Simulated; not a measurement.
GeH$_{4}$: geometry relaxation

- system: GeH$_{4}$
- method: RKS PBE0-D4/def2-TZVP

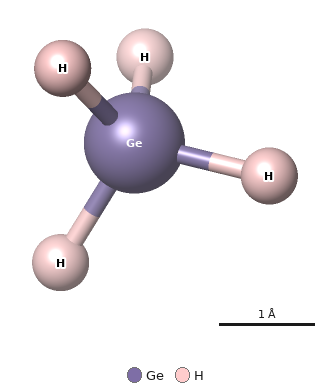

Figure 1. The starting structure (ball-and-stick view, seen at a tilt). Sticks mark near contacts.

Summary

```tsv
quantity	value
outcome	converged
total energy	−56575.7288 eV
mean-field energy	−56575.6936 eV
dispersion energy	−0.0353 eV
SCF solution under orbital rotations	stable
largest force (length of the vector) at the end	0.001 eV/Å
dipole moment	0.00 D
hardware	4 threads of Arm Neoverse V2, 23 GiB of memory available, shared host
wall time	1.5 s (CPU time 4.9 s)
peak memory	0.47 GiB
```

Input file
```yaml
crystal:
  periodic: [false, false, false]
  atoms:
    - {symbol: Ge, position_ang: [-1.894222, 0.830006, 0.267001]}
    - {symbol: H, position_ang: [-0.948287, 0.963652, 1.466603]}
    - {symbol: H, position_ang: [-1.186882, 1.225726, -1.034725]}
    - {symbol: H, position_ang: [-3.068076, 1.812588, 0.481982]}
    - {symbol: H, position_ang: [-2.476126, -0.584567, 0.174312]}
basis:
  gaussian: {orbitals: def2-TZVP}
hamiltonian: {xc: pbe0, dispersion: d4}
relax: {f_tol: 0.005, max_steps: 200}
```

Command:
```bash
dft run in.yaml --threads 4 --pin off --events-out ev --progress --plain --max-ram 9574MiB
```

Output
```
Functional definition: PBE0
  name "PBE0"
  cite "Adamo & Barone, J. Chem. Phys. 110, 6158 (1999) doi:10.1063/1.478522"
  cite "Perdew, Burke & Ernzerhof, Phys. Rev. Lett. 77, 3865 (1996) doi:10.1103/PhysRevLett.77.3865"
  parent pbe
  parameter a = 0.25
  parameter kappa = 0.804
  parameter beta = 0.06672455060314922
  exchange = (1 - a)*pbe_x(kappa = kappa, mu = beta*pi^2/3) + a*exact_x
  correlation = pbe_c(beta = beta)
577 factors; their error is unknown
mean field evaluation 1: about -56575.1653 eV, gradient 1.6e1 eV
mean field evaluation 2: about -56575.3011 eV, gradient 1.4e1 eV
mean field evaluation 4: about -56575.4138 eV, gradient 3.0e-1 eV
mean field evaluation 8: about -56575.6854 eV, gradient 9.0e-4 eV
mean field -56575.68541483 eV, -2079.1180906180 hartree, gradient 1.5e-5 eV, S^2 0.000000; 0 other end points of the search recorded, 0 dependent functions left out
the calculation of the forces begins
reference -56575.68543957 eV, -2079.1180915272 hartree; 18, 18 occupied and 54, 54 virtual orbitals, 577 factors
relax step   1: F+E_penalty+E_count = -56575.72067121 eV  Δ(F+E_penalty+E_count) = +0.000e0 eV  max|allowed force component| = 3.189e-1 eV/Å  Δτ_max = 0.0000 Å  (20 SCF iters, accepted)
these checks for a lower state are left out or cut short: starts, cluster_reference, orbital_swaps, neighbouring_geometries, increment
577 factors; their error is unknown
mean field evaluation 16: about -56575.6927 eV, gradient 2.0e-5 eV
mean field -56575.69269774 eV, -2079.1183582601 hartree, gradient 4.2e-5 eV, S^2 0.000000; 0 other end points of the search recorded, 0 dependent functions left out
the calculation of the forces begins
reference -56575.69272252 eV, -2079.1183591706 hartree; 18, 18 occupied and 54, 54 virtual orbitals, 577 factors
relax step   2: F+E_penalty+E_count = -56575.72795276 eV  Δ(F+E_penalty+E_count) = -7.282e-3 eV  max|allowed force component| = 6.100e-2 eV/Å  Δτ_max = 0.0354 Å  (22 SCF iters, accepted)
these checks for a lower state are left out or cut short: starts, cluster_reference, orbital_swaps, neighbouring_geometries, increment
577 factors; their error is unknown
mean field -56575.69350571 eV, -2079.1183879525 hartree, gradient 4.1e-5 eV, S^2 0.000000; 0 other end points of the search recorded, 0 dependent functions left out
the calculation of the forces begins
reference -56575.69353047 eV, -2079.1183888624 hartree; 18, 18 occupied and 54, 54 virtual orbitals, 577 factors
relax step   3: F+E_penalty+E_count = -56575.72876137 eV  Δ(F+E_penalty+E_count) = -8.086e-4 eV  max|allowed force component| = 1.334e-2 eV/Å  Δτ_max = 0.0112 Å  (22 SCF iters, accepted)
these checks for a lower state are left out or cut short: starts, cluster_reference, orbital_swaps, neighbouring_geometries, increment
577 factors; their error is unknown
mean field -56575.69352878 eV, -2079.1183888002 hartree, gradient 1.7e-5 eV, S^2 0.000000; 0 other end points of the search recorded, 0 dependent functions left out
the calculation of the forces begins
reference -56575.69355354 eV, -2079.1183897103 hartree; 18, 18 occupied and 54, 54 virtual orbitals, 577 factors
relax step   4: F+E_penalty+E_count = -56575.72878415 eV  Δ(F+E_penalty+E_count) = -2.278e-5 eV  max|allowed force component| = 5.895e-4 eV/Å  Δτ_max = 0.0009 Å  (16 SCF iters, accepted)
577 factors; their error is unknown
mean field evaluation 32: about -56575.4215 eV, gradient 3.0e-1 eV
```

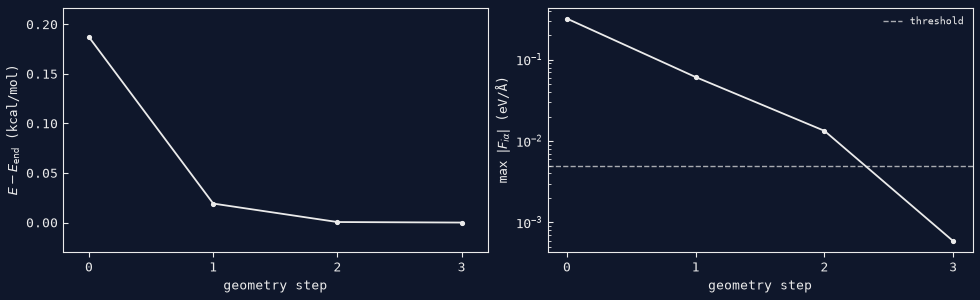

Figure 2. Progress of the relaxation, step by step (the first geometry is step 0 here and step 1 in the log).

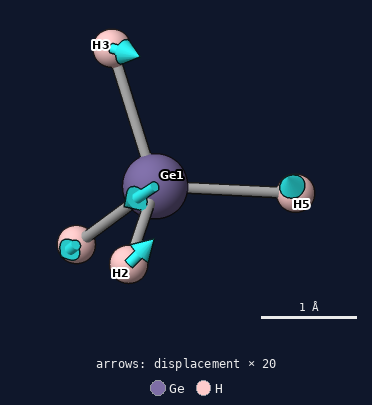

Figure 3. The starting structure with the displacements as teal arrows, magnified 20 times (ball-and-stick view, seen at a tilt). The two geometries are laid on each other by the best rigid fit. The atom that moves furthest after the best rigid fit is Ge1 (0.029 Å). Largest moves by element: Ge 0.029 Å, H 0.021 Å. Among the contacts that change: Ge1–H4 1.546 → 1.534 Å. After 3 geometry steps the energy has fallen by 0.19 kcal/mol. Largest force component: 0.32 eV/Å at the start, 0.00059 eV/Å at the end. (Atoms are counted from 1 in the order of the input.)

```
mean field -56575.69352878 eV, -2079.1183888002 hartree, gradient 1.7e-5 eV, S^2 0.000000; 1 other end points of the search recorded, 0 dependent functions left out
the calculation of the forces begins
reference -56575.69355354 eV, -2079.1183897103 hartree; 18, 18 occupied and 54, 54 virtual orbitals, 577 factors
Total energy: -56575.72880892 eV, -2079.1196853213 hartree
Atom 0 at    -1.914725     0.849487     0.271038 Å, force    -0.000141     0.000170     0.000035 eV/Å
Atom 1 at    -0.942742     0.949037     1.454027 Å, force     0.000341     0.000097     0.000503 eV/Å
Atom 2 at    -1.179368     1.208977    -1.026709 Å, force     0.000245     0.000205    -0.000530 eV/Å
Atom 3 at    -3.081388     1.822938     0.484319 Å, force    -0.000138     0.000117     0.000025 eV/Å
Atom 4 at    -2.455370    -0.583033     0.172498 Å, force    -0.000307    -0.000590    -0.000033 eV/Å
Dipole moment:    -0.000004     0.000004     0.000003 e Å
```

Trajectory as extended XYZ (Å, eV, eV/Å), 4 frames, from step=1 to step=4
```
5
Properties=species:S:1:pos:R:3:forces:R:3 step=1 energy=-56575.72067
Ge   -1.8942    0.8300    0.2670   -0.3189   0.3088   0.0643
H    -0.9483    0.9637    1.4666    0.0588  -0.0787  -0.0388
H    -1.1869    1.2257   -1.0347    0.0641  -0.0834   0.0087
H    -3.0681    1.8126    0.4820    0.1052  -0.0946  -0.0201
H    -2.4761   -0.5846    0.1743    0.0909  -0.0520  -0.0142
5
Properties=species:S:1:pos:R:3:forces:R:3 step=2 energy=-56575.72795
Ge   -1.9197    0.8541    0.2720    0.0131  -0.0083  -0.0019
H    -0.9401    0.9438    1.4499   -0.0195   0.0251   0.0126
H    -1.1761    1.2031   -1.0243   -0.0209   0.0268  -0.0036
H    -3.0896    1.8294    0.4858    0.0610  -0.0489  -0.0109
H    -2.4480   -0.5829    0.1718   -0.0338   0.0052   0.0038
5
Properties=species:S:1:pos:R:3:forces:R:3 step=3 energy=-56575.72876
Ge   -1.9148    0.8496    0.2711    0.0003  -0.0002   0.0000
H    -0.9432    0.9489    1.4533    0.0087   0.0015   0.0114
H    -1.1797    1.2087   -1.0260    0.0064   0.0039  -0.0122
H    -3.0809    1.8225    0.4842   -0.0097   0.0081   0.0018
H    -2.4550   -0.5823    0.1725   -0.0058  -0.0133  -0.0008
5
Properties=species:S:1:pos:R:3:forces:R:3 step=4 energy=-56575.72878
Ge   -1.9147    0.8495    0.2710   -0.0001   0.0002   0.0000
H    -0.9427    0.9490    1.4540    0.0003   0.0001   0.0005
H    -1.1794    1.2090   -1.0267    0.0002   0.0002  -0.0005
H    -3.0814    1.8229    0.4843   -0.0001   0.0001   0.0000
H    -2.4554   -0.5830    0.1725   -0.0003  -0.0006   0.0000
```
